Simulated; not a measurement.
# Infrared spectrum of CsH from first principles

CsH, cubic, space group Pm3̄m (No. 221), with a = 3.654 Å. The modes were computed with LDA from force constants that density-functional perturbation theory gave on 2 × 2 × 2 wavevectors (a plane-wave cutoff of 420 eV and 6 × 6 × 6 k-points). Each line is drawn with a width of 12 cm⁻¹, chosen for the plot; the lines are those of transverse modes, and the longitudinal ones of polar modes lie higher.

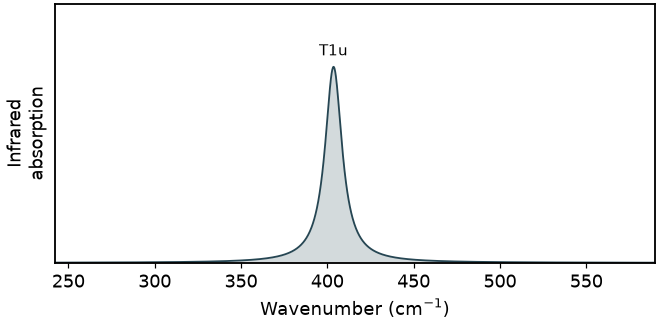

With two atoms in the primitive cell there are 3 optical modes. The two transverse ones lie at 403.6 cm⁻¹; the longitudinal one is lifted by its electric field. The vibrations raise the dielectric constant from 4.17 (electrons alone) to 12.51. By the Lyddane–Sachs–Teller relation the longitudinal partner of the single infrared mode then lies at 699 cm⁻¹.

The structure is taken as given: this run doesn't tell whether it is the form that the compound takes at room conditions.

Measured cost: 25 s on 2 threads of Intel Xeon at 2.70GHz, shared host (DFPT phonons, LDA, CsH, 2 atoms, k-mesh 6×6×6, cutoff 420 eV, q-mesh 2×2×2).
